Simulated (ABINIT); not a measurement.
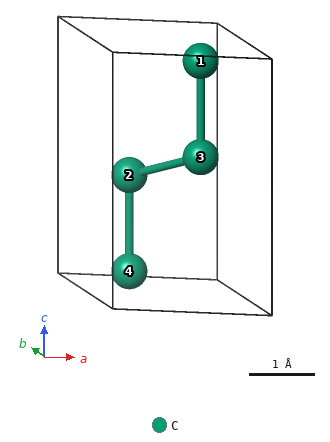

**Figure 1.** The structure (ball-and-stick view of the cell of the calculation, seen slightly off an axis; atoms are numbered from 1 in the order of the input). An atom can appear more than once, as a periodic image.

**Single-point calculation, with input and output: C**

- system: C (4 atoms in the cell)
- method: Kohn-Sham DFT of a periodic cell, PBE, PseudoDojo NC SR PBE v0.4.1 standard, no spin polarisation (ABINIT 10.8.3)

The structure derives from an entry of the Crystallography Open Database.

The input:
```
# Pseudopotentials
pp_dirpath "./"
pseudos "C.upf"

# Structure
acell 2.5221 2.5221 4.1186 Angstrom
rprim
     1.0000000000     0.0000000000     0.0000000000
    -0.5000000000     0.8660254038     0.0000000000
     0.0000000000     0.0000000000     1.0000000000
ntypat 1
znucl 6
natom 4
typat 1 1 1 1
xred
     0.6666666667     0.3333333333     0.9375000000
     0.3333333333     0.6666666667     0.4375000000
     0.6666666667     0.3333333333     0.5625000000
     0.3333333333     0.6666666667     0.0625000000

# Plane-wave basis
ecut 31.0

# k points
kptopt 1
ngkpt 9 9 5
nshiftk 1
shiftk 0.0 0.0 0.0

# Exchange and correlation
ixc 11

# Bands and occupations
nband 12
occopt 3
tsmear 0.05 eV

# SCF cycle
nstep 100
tolvrs 1.0e-10

# Output
iomode 3
prtwf 0
prtden 0
prteig 0
prtebands 0
enunit 1
```

Hardware: 4 threads of Arm Neoverse V2, 24 GiB of memory available, shared host.

Launched with:
```bash
mpirun --bind-to none -np 4 abinit run.abi > log 2>&1
```

Output:
```
.Version 10.8.3 of ABINIT
 Symmetries : space group P6_3/m m c (#194); Bravais hP (primitive hexag.)
================================================================================
 Values of the parameters that define the memory need of the present run
     intxc =       0    ionmov =       0      iscf =       7    lmnmax =       4
     lnmax =       4     mgfft =      40  mpssoang =       2    mqgrid =    3001
     natom =       4  nloc_mem =       1    nspden =       1   nspinor =       1
    nsppol =       1      nsym =      24    n1xccc =    2501    ntypat =       1
    occopt =       3   xclevel =       2
       mpw =        1281          nfft =       23040          nkpt =          36
================================================================================
================================================================================

--------------------------------------------------------------------------------
------------- Echo of variables that govern the present computation ------------
--------------------------------------------------------------------------------
 -outvars: echo values of preprocessed input variables --------
            acell      4.7660782622E+00  4.7660782622E+00  7.7830260222E+00 Bohr
              amu      1.20110000E+01
             ecut      3.10000000E+01 Hartree
           enunit           1
              ixc          11
         kptrlatt        9    0    0      0    9    0      0    0    5
          kptrlen      3.89151301E+01
            natom           4
            nband          12
            ngfft          24      24      40
             nkpt          36
            nstep         100
             nsym          24
           ntypat           1
           occopt           3
           prtden           0
        prtebands           0
           prteig           0
            prtwf           0
            rprim      1.0000000000E+00  0.0000000000E+00  0.0000000000E+00
                      -5.0000000000E-01  8.6602540380E-01  0.0000000000E+00
                       0.0000000000E+00  0.0000000000E+00  1.0000000000E+00
          spgroup         194
           tolvrs      1.00000000E-10
           tsmear      1.83746611E-03 Hartree
            typat      1  1  1  1
           xangst      1.2610500000E+00  7.2806755697E-01  3.8611875000E+00
                       2.5825260071E-17  1.4561351139E+00  1.8018875000E+00
                       1.2610500000E+00  7.2806755697E-01  2.3167125000E+00
                       2.5825260071E-17  1.4561351139E+00  2.5741250000E-01
            xcart      2.3830391311E+00  1.3758482838E+00  7.2965868958E+00
                       4.8802668664E-17  2.7516965677E+00  3.4050738847E+00
                       2.3830391311E+00  1.3758482838E+00  4.3779521375E+00
                       4.8802668664E-17  2.7516965677E+00  4.8643912639E-01
             xred      6.6666666667E-01  3.3333333333E-01  9.3750000000E-01
                       3.3333333333E-01  6.6666666667E-01  4.3750000000E-01
                       6.6666666667E-01  3.3333333333E-01  5.6250000000E-01
                       3.3333333333E-01  6.6666666667E-01  6.2500000000E-02
            znucl        6.00000

================================================================================

 chkinp: Checking input parameters for consistency.

================================================================================
== DATASET  1 ==================================================================

--- !DatasetInfo
iteration_state: {dtset: 1, }
dimensions: {natom: 4, nkpt: 36, mband: 12, nsppol: 1, nspinor: 1, nspden: 1, mpw: 1281, }
cutoff_energies: {ecut:  31.0, pawecutdg:  -1.0, }
electrons: {nelect:   1.60000000E+01, charge:   0.00000000E+00, occopt:   3.00000000E+00, tsmear:   1.83746611E-03, }
meta: {optdriver: 0, ionmov: 0, optcell: 0, iscf: 7, paral_kgb: 0, }
...

 Exchange-correlation functional for the present dataset will be:
  GGA: Perdew-Burke-Ernzerhof functional - ixc=11
  J.P.Perdew, K.Burke, M.Ernzerhof, PRL 77, 3865 (1996)

 Real(R)+Recip(G) space primitive vectors, cartesian coordinates (Bohr,Bohr^-1):
 R(1)=  4.7660783  0.0000000  0.0000000  G(1)=  0.2098161  0.1211374  0.0000000
 R(2)= -2.3830391  4.1275449  0.0000000  G(2)=  0.0000000  0.2422748  0.0000000
 R(3)=  0.0000000  0.0000000  7.7830260  G(3)=  0.0000000  0.0000000  0.1284847
 Unit cell volume ucvol=  1.5310926E+02 bohr^3
 Angles (23,13,12)=  9.00000000E+01  9.00000000E+01  1.20000000E+02 degrees

 getcut: wavevector=  0.0000  0.0000  0.0000  ngfft=  24  24  40
         ecut(hartree)=     31.000   => boxcut(ratio)=   2.00911

--- Pseudopotential description ------------------------------------------------
- pspini: atom type   1  psp file is ./C.upf
12 -101130 1 -1 1248                          pspcod,pspxc,lmax,lloc,mmax
     nproj     2     2

   2.76061875E+02                                ecore*ucvol(ha*bohr**3)
--------------------------------------------------------------------------------

================================================================================

--- !BeginCycle
iteration_state: {dtset: 1, }
solver: {iscf: 7, nstep: 100, nline: 4, wfoptalg: 0, }
tolerances: {tolvrs: 1.00E-10, }
...

     iter   Etot(hartree)      deltaE(h)  residm     vres2
 ETOT  1  -24.040649393182    -2.404E+01 8.106E-02 4.113E+01
 ETOT  2  -24.065476101817    -2.483E-02 2.428E-02 1.753E-01
 ETOT  3  -24.065503850249    -2.775E-05 6.195E-03 7.014E-03
 ETOT  4  -24.065504710293    -8.600E-07 3.128E-03 1.348E-04
 ETOT  5  -24.065504722722    -1.243E-08 2.209E-03 2.625E-07
 ETOT  6  -24.065504722757    -3.591E-11 7.200E-04 1.306E-09
 ETOT  7  -24.065504722758    -1.741E-13 4.787E-04 1.199E-11

 At SCF step    7       vres2   =  1.20E-11 < tolvrs=  1.00E-10 =>converged.

 Cartesian components of stress tensor (hartree/bohr^3)
  sigma(1 1)=  3.72979146E-04  sigma(3 2)=  0.00000000E+00
  sigma(2 2)=  3.72979145E-04  sigma(3 1)=  0.00000000E+00
  sigma(3 3)= -4.72690288E-04  sigma(2 1)=  0.00000000E+00

--- !ResultsGS
iteration_state: {dtset: 1, }
comment   : Summary of ground state results
lattice_vectors:
- [  4.7660783,   0.0000000,   0.0000000, ]
- [ -2.3830391,   4.1275449,   0.0000000, ]
- [  0.0000000,   0.0000000,   7.7830260, ]
lattice_lengths: [   4.76608,    4.76608,    7.78303, ]
lattice_angles: [ 90.000,  90.000, 120.000, ] # degrees, (23, 13, 12)
lattice_volume:   1.5310926E+02
convergence: {deltae: -1.741E-13, res2:  1.199E-11, residm:  4.787E-04, diffor: null, }
etotal    :  -2.40655047E+01
entropy   :   0.00000000E+00
fermie    :   4.68235249E-01
cartesian_stress_tensor: # hartree/bohr^3
- [  3.72979146E-04,   0.00000000E+00,   0.00000000E+00, ]
- [  0.00000000E+00,   3.72979145E-04,   0.00000000E+00, ]
- [  0.00000000E+00,   0.00000000E+00,  -4.72690288E-04, ]
pressure_GPa:  -2.6799E+00
xred      :
- [  6.6667E-01,   3.3333E-01,   9.3750E-01,  C]
- [  3.3333E-01,   6.6667E-01,   4.3750E-01,  C]
- [  6.6667E-01,   3.3333E-01,   5.6250E-01,  C]
- [  3.3333E-01,   6.6667E-01,   6.2500E-02,  C]
cartesian_forces: # hartree/bohr
- [ -3.95472242E-28,  -2.28326005E-28,  -8.07857036E-04, ]
- [  2.82480173E-28,   6.84978016E-28,  -8.07857036E-04, ]
- [  5.64960346E-29,  -4.89270012E-28,   8.07857036E-04, ]
- [  5.64960346E-29,   3.26180008E-29,   8.07857036E-04, ]
force_length_stats: {min:   8.07857036E-04, max:   8.07857036E-04, mean:   8.07857036E-04, }
...

 Integrated electronic density in atomic spheres:
 ------------------------------------------------
 Atom  Sphere_radius  Integrated_density
    1        2.00000          4.66624551
    2        2.00000          4.66624551
    3        2.00000          4.66624551
    4        2.00000          4.66624551
================================================================================

 ----iterations are completed or convergence reached----

 Mean square residual over all n,k,spin=   43.338E-07; max=  47.872E-05
 reduced coordinates (array xred) for    4 atoms
       0.666666666667      0.333333333333      0.937500000000
       0.333333333333      0.666666666667      0.437500000000
       0.666666666667      0.333333333333      0.562500000000
       0.333333333333      0.666666666667      0.062500000000
 rms dE/dt=  3.6301E-03; max dE/dt=  6.2876E-03; dE/dt below (all hartree)
    1       0.000000000000      0.000000000000      0.006287572330
    2      -0.000000000000     -0.000000000000      0.006287572330
    3       0.000000000000      0.000000000000     -0.006287572330
    4       0.000000000000      0.000000000000     -0.006287572330

 cartesian coordinates (angstrom) at end:
    1      1.26105000000000     0.72806755697466     3.86118750000000
    2      0.00000000000000     1.45613511394932     1.80188750000000
    3      1.26105000000000     0.72806755697466     2.31671250000000
    4      0.00000000000000     1.45613511394932     0.25741250000000

 cartesian forces (hartree/bohr) at end:
    1     -0.00000000000000    -0.00000000000000    -0.00080785703551
    2      0.00000000000000     0.00000000000000    -0.00080785703551
    3      0.00000000000000    -0.00000000000000     0.00080785703551
    4      0.00000000000000     0.00000000000000     0.00080785703551
 frms,max,avg= 4.6641648E-04 8.0785704E-04   0.000E+00  0.000E+00  0.000E+00 h/b

 cartesian forces (eV/Angstrom) at end:
    1     -0.00000000000000    -0.00000000000000    -0.04154167901943
    2      0.00000000000000     0.00000000000000    -0.04154167901943
    3      0.00000000000000    -0.00000000000000     0.04154167901943
    4      0.00000000000000     0.00000000000000     0.04154167901943
 frms,max,avg= 2.3984100E-02 4.1541679E-02   0.000E+00  0.000E+00  0.000E+00 e/A
 length scales=  4.766078262152  4.766078262152  7.783026022164 bohr
              =  2.522100000000  2.522100000000  4.118600000000 angstroms
 Fermi (or HOMO) energy (eV) =  12.74133   Average Vxc (eV)= -13.42654
 Eigenvalues (   eV  ) for nkpt=  36  k points:
 kpt#   1, nband= 12, wtk=  0.00247, kpt=  0.0000  0.0000  0.0000 (reduced coord)
 -11.22037   -5.37424   -3.12870    7.30740    7.30740   10.14951   10.59720   10.59720
  15.39163   15.39163   16.46852   18.26774
 prteigrs : prtvol=0 or 1, do not print more k-points.

--- !EnergyTerms
iteration_state     : {dtset: 1, }
comment             : Components of total free energy in Hartree
kinetic             :  1.69233368083203E+01
hartree             :  1.96648247781264E+00
xc                  : -8.67984697232520E+00
Ewald energy        : -2.55367483013260E+01
psp_core            :  1.80303841717786E+00
local_psp           : -9.43317916752207E+00
non_local_psp       : -1.10858798489512E+00
internal            : -2.40655047227577E+01
'-kT*entropy'       : -2.13708087539668E-15
total_energy        : -2.40655047227577E+01
total_energy_eV     : -6.54855744215439E+02
band_energy         :  7.73697925234190E-01
...

 Cartesian components of stress tensor (hartree/bohr^3)
  sigma(1 1)=  3.72979146E-04  sigma(3 2)=  0.00000000E+00
  sigma(2 2)=  3.72979145E-04  sigma(3 1)=  0.00000000E+00
  sigma(3 3)= -4.72690288E-04  sigma(2 1)=  0.00000000E+00

-Cartesian components of stress tensor (GPa)         [Pressure= -2.6799E+00 GPa]
- sigma(1 1)=  1.09734253E+01  sigma(3 2)=  0.00000000E+00
- sigma(2 2)=  1.09734253E+01  sigma(3 1)=  0.00000000E+00
- sigma(3 3)= -1.39070284E+01  sigma(2 1)=  0.00000000E+00

== END DATASET(S) ==============================================================
================================================================================

 -outvars: echo values of variables after computation  --------
            acell      4.7660782622E+00  4.7660782622E+00  7.7830260222E+00 Bohr
           etotal     -2.4065504723E+01
            fcart     -3.9547224207E-28 -2.2832600541E-28 -8.0785703551E-04
                       2.8248017291E-28  6.8497801623E-28 -8.0785703551E-04
                       5.6496034581E-29 -4.8927001160E-28  8.0785703551E-04
                       5.6496034581E-29  3.2618000773E-29  8.0785703551E-04
            rprim      1.0000000000E+00  0.0000000000E+00  0.0000000000E+00
                      -5.0000000000E-01  8.6602540380E-01  0.0000000000E+00
                       0.0000000000E+00  0.0000000000E+00  1.0000000000E+00
           strten      3.7297914593E-04  3.7297914550E-04 -4.7269028766E-04
                       0.0000000000E+00  0.0000000000E+00  0.0000000000E+00
           xangst      1.2610500000E+00  7.2806755697E-01  3.8611875000E+00
                       2.5825260071E-17  1.4561351139E+00  1.8018875000E+00
                       1.2610500000E+00  7.2806755697E-01  2.3167125000E+00
                       2.5825260071E-17  1.4561351139E+00  2.5741250000E-01
             xred      6.6666666667E-01  3.3333333333E-01  9.3750000000E-01
                       3.3333333333E-01  6.6666666667E-01  4.3750000000E-01
                       6.6666666667E-01  3.3333333333E-01  5.6250000000E-01
                       3.3333333333E-01  6.6666666667E-01  6.2500000000E-02
 Calculation completed.
```

Key numbers:

```csv
quantity,value
outcome,converged
space group (tolerance 0.01 Å),P6₃/mmc (194)
electrons treated,16
free energy,−654.8557 eV
Fermi energy,12.741 eV
gap on the k-point mesh,3.43 eV
pressure,−2.68 GPa
largest force (length of the vector),0.042 eV/Å
wall time,2.8 s (CPU time 11 s)
peak memory,0.24 GiB
```

Points of doubt noted for this run: cutoff too low for stress.
